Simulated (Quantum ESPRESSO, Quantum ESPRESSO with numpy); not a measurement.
# Carriers in KBr, part 5 of 5

How do electrons and holes move in KBr? Find the band edges, their curvature and the transport coefficients against doping.

Quantum ESPRESSO 7.5; DFT LDA, scalar-relativistic, plane waves, GBRV ultrasoft pseudopotentials.

So far. Step 6 (Bands along a path): The path shows a direct gap of 4.36 eV (valence top at Γ, conduction bottom at Γ). Step 7 (Curvature at the band edges): The refined gap is 4.363 eV, within a few meV of the value on the ground-state mesh. The valence top is threefold here, which spin–orbit coupling would split.

**8. Boltzmann transport at constant relaxation time**

The bands are interpolated by star functions and summed on a fine mesh. With rigid bands and one relaxation time τ, the Seebeck coefficient is free of τ and the conductivities scale with it.

This step: DFT LDA, scalar-relativistic, plane waves, GBRV ultrasoft pseudopotentials (Quantum ESPRESSO with numpy post-processing).

Numbers from this step:

```
hole density-of-states mass at 300 K     : 4.46 m_e, all valleys
electron density-of-states mass at 300 K : 0.345 m_e, all valleys; rough where light
gap used                                 : 4.363 eV
```

Rigid bands, constant relaxation time; rows that the mesh does not resolve are left out; x, y and z agree. Transport, by row, the first 40 of 47 rows:

```tsv
T (K)	doping (cm^-3, + holes)	mu - E_VBM (eV)	S x (uV/K)	sigma/tau x (1/(Ω m s))	kappa_e/tau x (W/(m K s))	S² sigma/tau x (W/(m K² s))	R_H, B along z (cm³/C)	Lorenz number (1e-8 V²/K²)	conductivity mass (m_e)	minority/majority carriers	mean S with tau ~ 1/DOS (uV/K)
300	-1.00e21	5.212	-11.9	5.32e19	3.88e14	7.50e9	-0.00622	2.43	0.53	6.70e-89	-2.5
300	-3.00e20	4.789	-24.8	1.98e19	1.43e14	1.21e10	-0.0208	2.41	0.428	2.80e-81	-11.3
300	-1.00e20	4.578	-48.9	7.35e18	5.14e13	1.76e10	-0.0625	2.33	0.384	3.00e-77	-29.6
300	-3.00e19	4.457	-101	2.32e18	1.49e13	2.37e10	-0.208	2.14	0.364	1.00e-74	-71.7
300	-1.00e19	4.398	-172	7.89e17	4.70e12	2.33e10	-0.624	1.99	0.357	3.10e-73	-133.5
300	-3.00e18	4.355	-265.6	2.39e17	1.36e12	1.68e10	-2.08	1.9	0.354	5.50e-72	-220.6
300	-1.00e18	4.323	-357.2	7.97e16	4.48e11	1.02e10	-6.24	1.87	0.353	5.60e-71	-309.8
300	-1.00e17	4.262	-554.1	7.98e15	4.45e10	2.45e9	-62.4	1.86	0.353	6.00e-69	-505.7
300	1.00e17	0.2008	884.1	1.22e15	6.59e9	9.50e8	88.1	1.81	2.32	6.00e-69	831.2
300	1.00e18	0.1413	685.7	1.22e16	6.59e10	5.72e9	8.81	1.81	2.32	6.00e-71	632.8
300	3.00e18	0.1128	591.1	3.65e16	1.98e11	1.27e10	2.94	1.81	2.32	6.70e-72	538.2
300	1.00e19	0.0814	487.6	1.22e17	6.60e11	2.89e10	0.881	1.81	2.32	5.90e-73	434.9
300	3.00e19	0.0523	393.6	3.64e17	1.98e12	5.64e10	0.294	1.82	2.32	6.40e-74	341.2
300	1.00e20	0.0186	292.2	1.21e18	6.66e12	1.03e11	0.0882	1.84	2.34	5.20e-75	241
300	3.00e20	-0.0167	204.1	3.56e18	2.04e13	1.49e11	0.0295	1.9	2.37	4.40e-76	155.2
300	1.00e21	-0.0699	120.6	1.13e19	6.97e13	1.64e11	0.00899	2.06	2.5	1.70e-77	75.7
600	-1.00e21	5.206	-25.3	5.29e19	7.82e14	3.40e10	-0.00623	2.46	0.533	1.40e-44	-1.5
600	-3.00e20	4.783	-49.3	1.96e19	2.73e14	4.76e10	-0.0208	2.33	0.432	1.70e-40	-23.8
600	-1.00e20	4.567	-93.4	7.22e18	9.33e13	6.30e10	-0.0625	2.15	0.39	3.30e-38	-60.4
600	-3.00e19	4.434	-169.3	2.27e18	2.67e13	6.50e10	-0.208	1.97	0.373	1.40e-36	-129.1
600	-1.00e19	4.355	-254.1	7.66e17	8.65e12	4.95e10	-0.624	1.88	0.368	2.00e-35	-209.6
600	-3.00e18	4.284	-354.1	2.31e17	2.56e12	2.90e10	-2.08	1.85	0.366	2.60e-34	-307.4
600	-1.00e18	4.225	-447.7	7.72e16	8.51e11	1.55e10	-6.25	1.84	0.365	2.50e-33	-400.3
600	-1.00e17	4.105	-645.6	7.72e15	8.49e10	3.22e9	-62.5	1.83	0.365	2.50e-31	-597.8
600	1.00e17	0.4618	982.4	1.06e15	1.15e10	1.02e9	92.2	1.82	2.67	2.50e-31	917.7
600	1.00e18	0.3427	784	1.06e16	1.15e11	6.49e9	9.22	1.82	2.67	2.50e-33	719.3
600	3.00e18	0.2859	689.3	3.17e16	3.45e11	1.51e10	3.07	1.82	2.67	2.80e-34	624.7
600	1.00e19	0.2235	585.7	1.06e17	1.15e12	3.62e10	0.922	1.82	2.67	2.50e-35	521
600	3.00e19	0.1663	491.3	3.16e17	3.45e12	7.64e10	0.307	1.82	2.67	2.80e-36	426.7
600	1.00e20	0.1025	388.5	1.05e18	1.15e13	1.59e11	0.0923	1.83	2.68	2.40e-37	324
600	3.00e20	0.0416	296.7	3.11e18	3.46e13	2.74e11	0.0309	1.85	2.72	2.50e-38	232.2
600	1.00e21	-0.0343	202.3	9.96e18	1.15e14	4.07e11	0.00935	1.92	2.83	1.70e-39	137.5
900	-3.00e20	4.772	-73.1	1.93e19	3.89e14	1.03e11	-0.0209	2.24	0.438	1.00e-26	-37.8
900	-1.00e20	4.548	-130.5	7.05e18	1.29e14	1.20e11	-0.0626	2.04	0.4	5.60e-25	-89
900	-3.00e19	4.396	-216.6	2.20e18	3.76e13	1.03e11	-0.209	1.9	0.384	1.30e-23	-170.6
900	-1.00e19	4.293	-305.6	7.42e17	1.23e13	6.93e10	-0.626	1.85	0.38	1.50e-22	-257.4
900	-3.00e18	4.193	-407.2	2.24e17	3.68e12	3.71e10	-2.09	1.83	0.378	1.80e-21	-358
900	-1.00e18	4.106	-501.3	7.46e16	1.22e12	1.87e10	-6.26	1.82	0.378	1.70e-20	-451.8
900	-1.00e17	3.926	-699.4	7.46e15	1.22e11	3.65e9	-62.6	1.82	0.378	1.70e-18	-649.8
900	1.00e17	0.752	1045	8.87e14	1.30e10	9.68e8	98.1	1.63	3.18	1.70e-18	972.3
```

Mean of the diagonal. The Seebeck coefficient by p-type doping:

```tsv
p-type doping (cm^-3)	300 K (μV/K)	600 K (μV/K)	900 K (μV/K)
1.0e17	884	982	1045
1.0e18	686	784	846
3.0e18	591	689	752
1.0e19	488	586	648
3.0e19	394	491	553
1.0e20	292	388	450
3.0e20	204	297	357
1.0e21	121	202	258
```

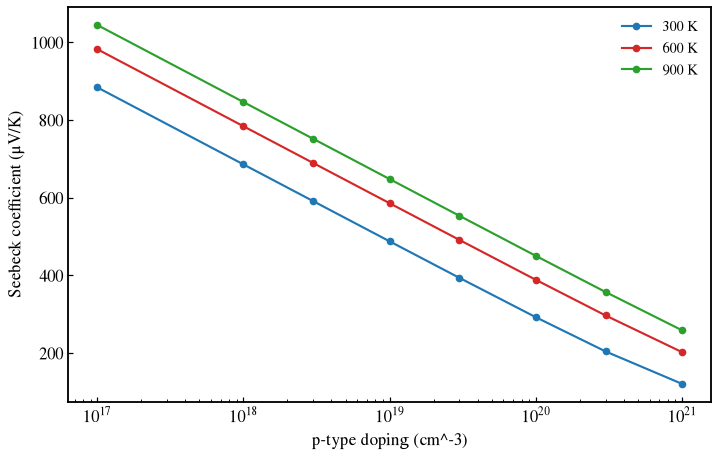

Seebeck coefficient, plotted against p-type doping.

The density of states has structure finer than the step of the table below, so its rows give means over 0.5 eV, whole bins alone (the curve runs from -1.5 to 5.86 eV). Peaks (eV: height): -1.06: 5.36, -0.46: 18.1.

Table of density of states by energy, zero at the valence-band maximum; means over each step:

```tsv
energy (eV)	density of states (states/eV/cell)
-1.0	3.22
-0.5	7.20
0.0	0.955
0.5	0
1.0	0
1.5	0
2.0	0
2.5	0
3.0	0
3.5	0
4.0	0
4.5	0.0323
5.0	0.105
5.5	0.392
```

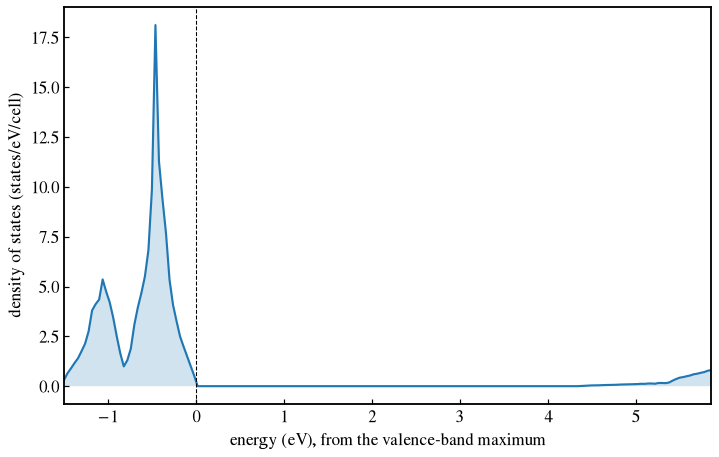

Density of states, plotted against energy.

Settings: bands on 18×18×18 points, 1247 star functions (5 a point), sums on 108×108×108; no shift of the gap.

The thermal density-of-states mass of electrons, 0.34 mₑ, agrees with 0.34 mₑ from the curvature and the valley count.

**9. What came out**

```
gap                                                      : 4.363 eV, direct
valence-band maximum                                     : Γ
conduction-band minimum                                  : Γ
electron masses (mₑ)                                     : 0.34, 0.34, 0.34
hole masses along [100], from the top branch down (mₑ)   : 3.16, 3.16, 0.445
hole masses along [111], from the top branch down (mₑ)   : 2.17, 2.17, 0.511
Seebeck coefficient at 300 K, n-type 1e19 cm⁻³ (x, y, z) : -172, -172, -172 µV/K
Seebeck coefficient at 300 K, p-type 1e19 cm⁻³ (x, y, z) : 488, 488, 488 µV/K
```

**Reading.** KBr has a direct gap of 4.36 eV at this level, from Γ to Γ, with conductivity masses of 0.34 mₑ (from the curvature) for electrons and 2.3 mₑ (thermal average) for holes. The conduction valley is nearly isotropic. The valence top is 3-fold degenerate, so holes have several branches whose masses depend on direction. Spin–orbit coupling, left out here, would split a branch off, which lowers the hole density of states and the p-type Seebeck coefficient. At 1e20 cm⁻³ and 300 K the power factor over τ is larger for holes, by a factor of 5.9; equal relaxation times are assumed, which favours heavy bands. Between 1e17 and 1e18 cm⁻³ the Seebeck coefficient of holes falls by 198 µV/K, the (k/e) ln 10 = 198 µV/K a decade of a non-degenerate gas. Holes in wide-gap halides tend to trap themselves and hop, and such crystals are hard to dope, so the p-type rows are formal. Semilocal functionals usually give gaps that are too small, and light masses that are too light along with them. Spin–orbit coupling is left out, which can shift and split bands of the heavier elements.

Wall times in the study that this comes from, which may hold more runs than are used here (Quantum ESPRESSO's pw.x, LDA, KBr, 2 atoms, cutoff 40 Ry), all on 4 MPI ranks of Arm Neoverse V1, shared host:

| run | k-mesh | dense mesh | runs | wall time |
| --- | --- | --- | --- | --- |
| SCF | 6×6×6 | – | 2 | 4 to 5 s each |
| cell relaxation | 6×6×6 | – | 1 | 32 s |
| states at fixed density | 18×18×18 | 18×18×18 | 1 | 48 s |
| bands at fixed density | – | – | 2 | 13 to 20 s each |

Each time is that of one step. Some steps read the files of earlier runs, which need not all be listed here.

[Launcher and loader lines and one remark on files are left out of these logs.]

[Logs are printed without paths, hosts, clocks, repeated set-up lines and the standing remarks that a program may print on its own settings, such as how far it seeks lower states.]

[Hosts, paths, dates, database ids (printed as entryN), source tags and the programs' standing remarks are cut or masked in the printed files.]
